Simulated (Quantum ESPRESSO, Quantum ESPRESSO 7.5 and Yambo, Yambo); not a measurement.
## AlAs (F-43m): G0W0 with Yambo, start to end

Wanted: ground state, empty states, screening and self-energy for AlAs (F-43m).

Main program and level: Quantum ESPRESSO 7.5 and Yambo 5.3.0; PBE and many-body steps on it, plane waves.

**What was measured.**

- Gap 3.018 eV: lowest direct gap at Gamma; earlier measurement quoted from literature, technique not stated; 300 K; bulk crystal (pure AlAs, literature value used as model input) (quoted in “Simultaneous Measurement of Mid-Infrared Refractive Indices in Thin-Film Heterostructures: Methodology and Results for GaAs/AlGaAs”, 2023, arxiv:2301.08293).

### 1. The starting structure

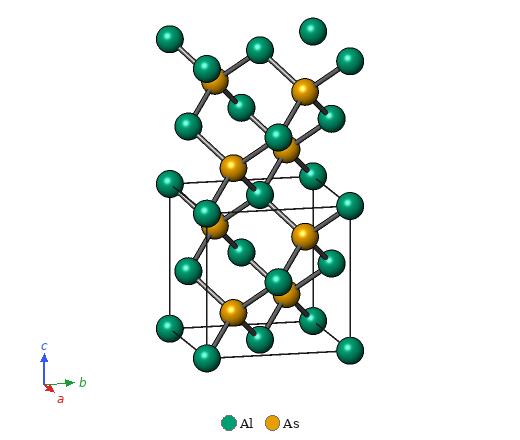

The starting structure, seen slightly off an axis (aluminium teal, arsenic orange). 1×1×2 cells are drawn. This picture shows the conventional cell, with its axes. Bonds to atoms that aren't drawn are left out. Some periodic images of atoms are drawn too.

As a file:

```cif
data_structure
_symmetry_space_group_name_H-M 'F-43m'
_symmetry_Int_Tables_number 216
_cell_length_a 5.6608
_cell_length_b 5.6608
_cell_length_c 5.6608
_cell_angle_alpha 90.000
_cell_angle_beta 90.000
_cell_angle_gamma 90.000
_cell_volume 181.40
loop_
_atom_site_label
_atom_site_type_symbol
_atom_site_symmetry_multiplicity
_atom_site_Wyckoff_symbol
_atom_site_fract_x
_atom_site_fract_y
_atom_site_fract_z
_atom_site_occupancy
Al1 Al 4 a 0.00000 0.00000 0.00000 1
As1 As 4 d 0.25000 0.25000 0.75000 1
```

The cell and positions come from the Crystallography Open Database and are kept as given unless a step says otherwise.

### 2. Ground state

This step: Quantum ESPRESSO 7.5; DFT, PBE with spin-orbit coupling, plane waves, norm-conserving pseudopotentials.

The ground-state density comes first.

File pw.in:

```
&control
  calculation = 'scf'
  prefix = 'x'
  outdir = 'o'
  pseudo_dir = 'pseudo'
/
&system
  ibrav = 0
  nat = 2
  ntyp = 2
  ecutwfc = 100.0
  nbnd = 36
  force_symmorphic = .true.
  noncolin = .true.
  lspinorb = .true.
/
&electrons
  conv_thr = 1e-10
  electron_maxstep = 80
  mixing_beta = 0.5
/
ATOMIC_SPECIES
  Al 26.982 Al.upf
  As 74.922 As.upf
CELL_PARAMETERS angstrom
  0.0000000000 2.8304000000 2.8304000000
  2.8304000000 0.0000000000 2.8304000000
  2.8304000000 2.8304000000 -0.0000000000
ATOMIC_POSITIONS crystal
  Al 0.0000000000 0.0000000000 0.0000000000
  As 0.2500000000 0.2500000000 0.2500000000
K_POINTS automatic
  6 6 6 0 0 0
```

Run with:

```console
OMP_NUM_THREADS=1 mpirun -n 4 pw.x -nk 4 -in pw.in > pw.out
```

The log of the run:

```text
Program PWSCF v.7.5 starts

     This program is part of the open-source Quantum ESPRESSO suite
     for quantum simulation of materials; please cite
         "P. Giannozzi et al., J. Phys.:Condens. Matter 21 395502 (2009);
         "P. Giannozzi et al., J. Phys.:Condens. Matter 29 465901 (2017);
         "P. Giannozzi et al., J. Chem. Phys. 152 154105 (2020);
     in publications or presentations arising from this work. More details at
     Message from routine setup:
     using ibrav=0 with symmetry is DISCOURAGED, use correct ibrav instead

     G-vector sticks info

     bravais-lattice index     =            0
     lattice parameter (alat)  =       7.5642  a.u.
     unit-cell volume          =     306.0343 (a.u.)^3
     number of atoms/cell      =            2
     number of atomic types    =            2
     number of electrons       =        26.00
     number of Kohn-Sham states=           36
     kinetic-energy cutoff     =     100.0000  Ry
     charge density cutoff     =     400.0000  Ry
     scf convergence threshold =      1.0E-10
     mixing beta               =       0.5000
     number of iterations used =            8  plain     mixing
     Exchange-correlation= PBE
                           (   1   4   3   4   0   0   0)
     Non magnetic calculation with spin-orbit

     celldm(1)=   7.564177  celldm(2)=   0.000000  celldm(3)=   0.000000
     celldm(4)=   0.000000  celldm(5)=   0.000000  celldm(6)=   0.000000

     crystal axes: (cart. coord. in units of alat)
               a(1) = (   0.000000   0.707107   0.707107 )
               a(2) = (   0.707107   0.000000   0.707107 )
               a(3) = (   0.707107   0.707107  -0.000000 )

     reciprocal axes: (cart. coord. in units 2 pi/alat)
               b(1) = ( -0.707107  0.707107  0.707107 )
               b(2) = (  0.707107 -0.707107  0.707107 )
               b(3) = (  0.707107  0.707107 -0.707107 )
     Pseudo is Norm-conserving + core correction, Zval =  3.0
     Generated using ONCVPSP code by D. R. Hamann
     Using radial grid of 1876 points, 10 beta functions with:
     Pseudo is Norm-conserving + core correction, Zval = 23.0
     Generated using ONCVPSP code by D. R. Hamann
     Using radial grid of 1358 points, 10 beta functions with:
     Al                3.00    26.98200     Al( 1.00)
     As               23.00    74.92200     As( 1.00)

     24 Sym. Ops. (no inversion) found

   Cartesian axes

     site n.     atom                  positions (alat units)
         1        Al     tau(   1) = (   0.0000000   0.0000000   0.0000000  )
         2        As     tau(   2) = (   0.3535534   0.3535534   0.3535534  )

     number of k points=    16
                       cart. coord. in units 2pi/alat
        k(    1) = (   0.0000000   0.0000000   0.0000000), wk =   0.0046296
        k(    2) = (   0.1178511   0.1178511  -0.1178511), wk =   0.0370370
        k(    3) = (   0.2357023   0.2357023  -0.2357023), wk =   0.0370370
        k(    4) = (  -0.3535534  -0.3535534   0.3535534), wk =   0.0185185
        k(    5) = (   0.2357023   0.0000000  -0.0000000), wk =   0.0277778
        k(    6) = (   0.3535534   0.1178511  -0.1178511), wk =   0.1111111
        k(    7) = (  -0.2357023  -0.4714045   0.4714045), wk =   0.1111111
        k(    8) = (  -0.1178511  -0.3535534   0.3535534), wk =   0.1111111
        k(    9) = (   0.0000000  -0.2357023   0.2357023), wk =   0.0555556
        k(   10) = (   0.4714045   0.0000000  -0.0000000), wk =   0.0277778
     [... 4 further rows ...]
        k(   15) = (  -0.1178511  -0.3535534   0.5892557), wk =   0.1111111
        k(   16) = (  -0.7071068   0.2357023   0.0000000), wk =   0.0555556

     Dense  grid:    41151 G-vectors     FFT dimensions: (  50,  50,  50)

     Initial potential from superposition of free atoms

     starting charge      25.9973, renormalised to      26.0000
     Starting wfcs are   34 randomized atomic wfcs +    2 random wfcs

     per-process dynamical memory:    79.9 Mb

     Self-consistent Calculation

     iteration #  1     ecut=   100.00 Ry     beta= 0.50

     Threshold (ethr) on eigenvalues was too large:
     Diagonalizing with lowered threshold

     total energy              =    -615.12672757 Ry
     estimated scf accuracy    <       0.06456289 Ry

     iteration #  2     ecut=   100.00 Ry     beta= 0.50

     total energy              =    -615.13252960 Ry
     estimated scf accuracy    <       0.00705403 Ry

     iteration #  3     ecut=   100.00 Ry     beta= 0.50

     total energy              =    -615.13274596 Ry
     estimated scf accuracy    <       0.00092268 Ry

     iteration #  4     ecut=   100.00 Ry     beta= 0.50

     total energy              =    -615.13278540 Ry
     estimated scf accuracy    <       0.00002712 Ry

     iteration #  5     ecut=   100.00 Ry     beta= 0.50

     total energy              =    -615.13279047 Ry
     estimated scf accuracy    <       0.00000431 Ry

     iteration #  6     ecut=   100.00 Ry     beta= 0.50

     total energy              =    -615.13279147 Ry
     estimated scf accuracy    <       0.00000009 Ry

     iteration #  7     ecut=   100.00 Ry     beta= 0.50

     total energy              =    -615.13279147 Ry
     estimated scf accuracy    <       0.00000004 Ry

     iteration #  8     ecut=   100.00 Ry     beta= 0.50

     total energy              =    -615.13279149 Ry
     estimated scf accuracy    <          4.3E-09 Ry

     iteration #  9     ecut=   100.00 Ry     beta= 0.50

     End of self-consistent calculation

          k = 0.0000 0.0000 0.0000 (  5065 PWs)   bands (ev):

  -176.9150-176.9150-123.7113-123.7113-118.6899-118.6899-118.6899-118.6899
   -27.8008 -27.8008 -27.8008 -27.8008 -27.0783 -27.0783 -27.0718 -27.0718
   -27.0718 -27.0718  -4.8659  -4.8659   6.8013   6.8013   7.0998   7.0998
     7.0998   7.0998   9.0548   9.0548  11.2712  11.2712  11.3039  11.3039
    11.3039  11.3039  16.0433  16.0449

          k = 0.1179 0.1179-0.1179 (  5125 PWs)   bands (ev):

  -176.9150-176.9150-123.7113-123.7113-118.6899-118.6899-118.6899-118.6899
   -27.8008 -27.8008 -27.8006 -27.8006 -27.0781 -27.0781 -27.0718 -27.0718
   -27.0716 -27.0715  -4.5980  -4.5980   4.8999   4.8999   6.6474   6.6474
     6.8310   6.8312   9.8269   9.8269  11.7126  11.7126  11.7432  11.7471
    12.2019  12.2019  15.2536  15.2599

          k = 0.2357 0.2357-0.2357 (  5159 PWs)   bands (ev):

  -176.9150-176.9150-123.7113-123.7113-118.6899-118.6899-118.6899-118.6899
   -27.8007 -27.8007 -27.8002 -27.8002 -27.0777 -27.0777 -27.0719 -27.0719
   -27.0711 -27.0711  -3.9200  -3.9200   2.5096   2.5096   6.2489   6.2489
     6.4250   6.4252   9.3720   9.3720  11.8554  11.8554  11.8781  11.8811
    14.5064  14.5064  16.0600  16.0823

          k =-0.3536-0.3536 0.3536 (  5168 PWs)   bands (ev):

     [... further k-points ...]

     highest occupied, lowest unoccupied level (ev):     7.0998    8.4393

!    total energy              =    -615.13279149 Ry
     estimated scf accuracy    <          1.2E-11 Ry

     The total energy is the sum of the following terms:
     one-electron contribution =    -601.85119249 Ry
     hartree contribution      =     285.14335901 Ry
     xc contribution           =     -57.49424584 Ry
     ewald contribution        =    -240.93071217 Ry

     convergence has been achieved in   9 iterations

     XML data file, charge density, pseudopotentials, collected wavefunctions

=------------------------------------------------------------------------------=
   JOB DONE.
=------------------------------------------------------------------------------=
```

It took 33 s on 4 MPI ranks of Arm Neoverse V1, shared host; peak memory 0.59 GiB.

Numbers from this step:

```
total energy               : -8369.3080 eV
gap                        : 1.339 eV
k of the valence top       : 0, 0, 0
k of the conduction bottom : 0, -0.5, -0.5
least direct gap           : 1.955 eV
```

The gap is indirect, with the least direct gap 0.62 eV higher.

### 3. Bands along the symmetry lines

Levels along a band path, at the cheap level, show where the edges lie and whether the meshes to come will hold them.

File pw.in:

```
&control
  calculation = 'bands'
  prefix = 'x'
  outdir = 'o'
  pseudo_dir = 'pseudo'
/
&system
  ibrav = 0
  nat = 2
  ntyp = 2
  ecutwfc = 100.0
  nbnd = 38
  force_symmorphic = .true.
  noncolin = .true.
  lspinorb = .true.
/
&electrons
  conv_thr = 1e-9
  electron_maxstep = 80
  diago_full_acc = .true.
  diago_thr_init = 5e-6
/
ATOMIC_SPECIES
  Al 26.982 Al.upf
  As 74.922 As.upf
CELL_PARAMETERS angstrom
  0.0000000000 2.8304000000 2.8304000000
  2.8304000000 0.0000000000 2.8304000000
  2.8304000000 2.8304000000 -0.0000000000
ATOMIC_POSITIONS crystal
  Al 0.0000000000 0.0000000000 0.0000000000
  As 0.2500000000 0.2500000000 0.2500000000
K_POINTS crystal
  50
  0.00000000 0.00000000 0.00000000 1
  -0.06250000 -0.06250000 0.00000000 1
  -0.12500000 -0.12500000 0.00000000 1
  -0.18750000 -0.18750000 0.00000000 1
  -0.25000000 -0.25000000 0.00000000 1
  -0.31250000 -0.31250000 0.00000000 1
  -0.37500000 -0.37500000 0.00000000 1
  -0.43750000 -0.43750000 0.00000000 1
  -0.50000000 -0.50000000 0.00000000 1
  -0.48437500 -0.48437500 0.03125000 1
  -0.46875000 -0.46875000 0.06250000 1
  -0.45312500 -0.45312500 0.09375000 1
  -0.43750000 -0.43750000 0.12500000 1
  -0.42187500 -0.42187500 0.15625000 1
  -0.40625000 -0.40625000 0.18750000 1
  -0.39062500 -0.39062500 0.21875000 1
  -0.37500000 -0.37500000 0.25000000 1
  -0.37500000 0.00000000 0.37500000 1
  -0.32812500 0.00000000 0.32812500 1
  -0.28125000 0.00000000 0.28125000 1
  -0.23437500 0.00000000 0.23437500 1
  -0.18750000 0.00000000 0.18750000 1
  -0.14062500 0.00000000 0.14062500 1
  -0.09375000 0.00000000 0.09375000 1
  -0.04687500 0.00000000 0.04687500 1
  0.00000000 0.00000000 0.00000000 1
  0.00000000 0.00000000 0.06250000 1
  0.00000000 0.00000000 0.12500000 1
  0.00000000 0.00000000 0.18750000 1
  0.00000000 0.00000000 0.25000000 1
  0.00000000 0.00000000 0.31250000 1
  0.00000000 0.00000000 0.37500000 1
  0.00000000 0.00000000 0.43750000 1
  -0.00000000 -0.00000000 0.50000000 1
  -0.06250000 -0.03125000 0.46875000 1
  -0.12500000 -0.06250000 0.43750000 1
  -0.18750000 -0.09375000 0.40625000 1
  -0.25000000 -0.12500000 0.37500000 1
  -0.31250000 -0.15625000 0.34375000 1
  -0.37500000 -0.18750000 0.31250000 1
  -0.43750000 -0.21875000 0.28125000 1
  -0.50000000 -0.25000000 0.25000000 1
  -0.50000000 -0.28125000 0.21875000 1
  -0.50000000 -0.31250000 0.18750000 1
  -0.50000000 -0.34375000 0.15625000 1
  -0.50000000 -0.37500000 0.12500000 1
  -0.50000000 -0.40625000 0.09375000 1
  -0.50000000 -0.43750000 0.06250000 1
  -0.50000000 -0.46875000 0.03125000 1
  -0.50000000 -0.50000000 0.00000000 1
```

The log of the run:

```text
[banner, memory and clock lines left out]
Program PWSCF v.7.5 starts

     Atomic positions and unit cell read from directory:
     o/x.save/

     Message from routine setup:
     using ibrav=0 with symmetry is DISCOURAGED, use correct ibrav instead

     G-vector sticks info

     bravais-lattice index     =            0
     lattice parameter (alat)  =       7.5642  a.u.
     unit-cell volume          =     306.0343 (a.u.)^3
     number of atoms/cell      =            2
     number of atomic types    =            2
     number of electrons       =        26.00
     number of Kohn-Sham states=           38
     kinetic-energy cutoff     =     100.0000  Ry
     charge density cutoff     =     400.0000  Ry
     Exchange-correlation= PBE
                           (   1   4   3   4   0   0   0)
     Non magnetic calculation with spin-orbit

     celldm(1)=   7.564177  celldm(2)=   0.000000  celldm(3)=   0.000000
     celldm(4)=   0.000000  celldm(5)=   0.000000  celldm(6)=   0.000000

     crystal axes: (cart. coord. in units of alat)
               a(1) = (   0.000000   0.707107   0.707107 )
               a(2) = (   0.707107   0.000000   0.707107 )
               a(3) = (   0.707107   0.707107  -0.000000 )

     reciprocal axes: (cart. coord. in units 2 pi/alat)
               b(1) = ( -0.707107  0.707107  0.707107 )
               b(2) = (  0.707107 -0.707107  0.707107 )
               b(3) = (  0.707107  0.707107 -0.707107 )
     Pseudo is Norm-conserving + core correction, Zval =  3.0
     Generated using ONCVPSP code by D. R. Hamann
     Using radial grid of 1876 points, 10 beta functions with:
     Pseudo is Norm-conserving + core correction, Zval = 23.0
     Generated using ONCVPSP code by D. R. Hamann
     Using radial grid of 1358 points, 10 beta functions with:
     Al                3.00    26.98200     Al( 1.00)
     As               23.00    74.92200     As( 1.00)

     24 Sym. Ops. (no inversion) found

   Cartesian axes

     site n.     atom                  positions (alat units)
         1        Al     tau(   1) = (   0.0000000   0.0000000   0.0000000  )
         2        As     tau(   2) = (   0.3535534   0.3535534   0.3535534  )

     number of k points=    50
                       cart. coord. in units 2pi/alat
        k(    1) = (   0.0000000   0.0000000   0.0000000), wk =   0.0200000
        k(    2) = (   0.0000000   0.0000000  -0.0883883), wk =   0.0200000
        k(    3) = (   0.0000000   0.0000000  -0.1767767), wk =   0.0200000
[...]
[... 38 further rows ...]
        k(   49) = (   0.0441942  -0.0000000  -0.7071068), wk =   0.0200000
        k(   50) = (   0.0000000   0.0000000  -0.7071068), wk =   0.0200000

     Dense  grid:    41151 G-vectors     FFT dimensions: (  50,  50,  50)

     The potential is recalculated from file :
     o/x.save/charge-density

     Starting wfcs are   34 randomized atomic wfcs +    4 random wfcs

     Band Structure Calculation

     End of band structure calculation

          k = 0.0000 0.0000 0.0000 (  5065 PWs)   bands (ev):

  -176.9150-176.9150-123.7114-123.7114-118.6899-118.6899-118.6899-118.6899
   -27.8008 -27.8008 -27.8008 -27.8008 -27.0783 -27.0783 -27.0718 -27.0718
   -27.0718 -27.0718  -4.8659  -4.8659   6.8012   6.8012   7.0998   7.0998
     7.0998   7.0998   9.0548   9.0548  11.2712  11.2712  11.3039  11.3039
    11.3039  11.3039  16.0444  16.0448  16.0449  16.0449

          k = 0.0000 0.0000-0.0884 (  5101 PWs)   bands (ev):

  -176.9150-176.9150-123.7114-123.7114-118.6899-118.6899-118.6899-118.6899
[...]
11.5251  11.5251  15.4198  15.4200  16.1139  16.1139

          k = 0.0000 0.0000-0.1768 (  5109 PWs)   bands (ev):

  -176.9150-176.9150-123.7114-123.7114-118.6899-118.6899-118.6899-118.6899
[...]
12.1159  12.1159  14.3986  14.3986  16.3209  16.3210

          k =-0.0000 0.0000-0.2652 (  5141 PWs)   bands (ev):

[...]
k = 0.0000 0.0000-0.3536 (  5105 PWs)   bands (ev):

[...]
k = 0.0000-0.0000-0.4419 (  5157 PWs)   bands (ev):

[...]
k =-0.0000 0.0000-0.5303 (  5173 PWs)   bands (ev):

[...]
k = 0.0000-0.0000-0.6187 (  5169 PWs)   bands (ev):

[...]
k = 0.5303-0.0000-0.5303 (  5174 PWs)   bands (ev):

[...]
k = 0.0000 0.0000 0.0000 (  5065 PWs)   bands (ev):

[...]
k = 0.1326 0.0000-0.7071 (  5176 PWs)   bands (ev):

[...]
k = 0.0884-0.0000-0.7071 (  5176 PWs)   bands (ev):

[...]
k = 0.0442-0.0000-0.7071 (  5158 PWs)   bands (ev):

  -176.9150-176.9150-123.7114-123.7114-118.6899-118.6899-118.6899-118.6899
[...]
17.3023  17.3228  18.4245  18.4421  19.5535  19.5597

          k = 0.0000 0.0000-0.7071 (  5138 PWs)   bands (ev):

  -176.9150-176.9150-123.7114-123.7114-118.6899-118.6899-118.6899-118.6899
[...]
-27.0711 -27.0711  -2.8990  -2.8990   1.5732   1.5732   4.7648   4.7648
     4.8899   4.8899   8.4393   8.4393   9.3017   9.3017  17.2522  17.2523
    17.3880  17.3880  18.7784  18.7784  19.6527  19.6600

     XML data file, pseudopotentials, collected wavefunctions
```

The job ended after 32 s (4 MPI ranks; peak memory 0.41 GiB).

This step gave:

| Quantity | Value |
| --- | --- |
| gap | 1.339 eV |
| k of the valence top | 0, 0, 0 |
| k of the conduction bottom | -0.5, -0.5, 0 |
| least direct gap | 1.955 eV |

The gap is 1.339 eV, as in the run before at this level.

Electronic bands along the path, in eV, zero at the top of the highest filled band:

```tsv
point	band 23	band 24	band 25	band 26	band 27	band 28	band 29	band 30
Γ	0.00	0.00	0.00	0.00	1.96	1.96	4.17	4.17
X	-2.33	-2.33	-2.21	-2.21	1.34	1.34	2.20	2.20
U	-3.56	-3.47	-1.90	-1.90	2.14	2.15	4.85	4.91
jump to K	-3.56	-3.47	-1.90	-1.90	2.14	2.15	4.85	4.91
Γ	0.00	0.00	0.00	0.00	1.96	1.96	4.17	4.17
L	-1.01	-1.01	-0.84	-0.84	2.05	2.05	4.58	4.58
W	-3.35	-3.22	-2.92	-2.91	4.23	4.23	5.49	5.60
X	-2.33	-2.33	-2.21	-2.21	1.34	1.34	2.20	2.20
```

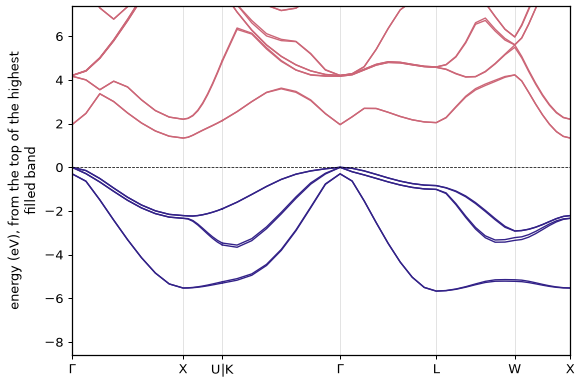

Electronic bands along the path; lines of filled and empty bands in two colours.

(Part 1 of 3 ends here.)

[Paths, hosts, dates, memory and timing lines, banners, echoed tables and standing remarks are left out of the program output.]

[Logs are printed without paths, hosts, clocks, repeated set-up lines and the standing remarks that a program may print on its own settings, such as how far it seeks lower states.]

[Runs of the session that timed out or met a known fault of the program may be left out.]

[Hosts, paths, dates, database ids (printed as entryN), source tags and the programs' standing remarks are cut or masked in the printed files.]
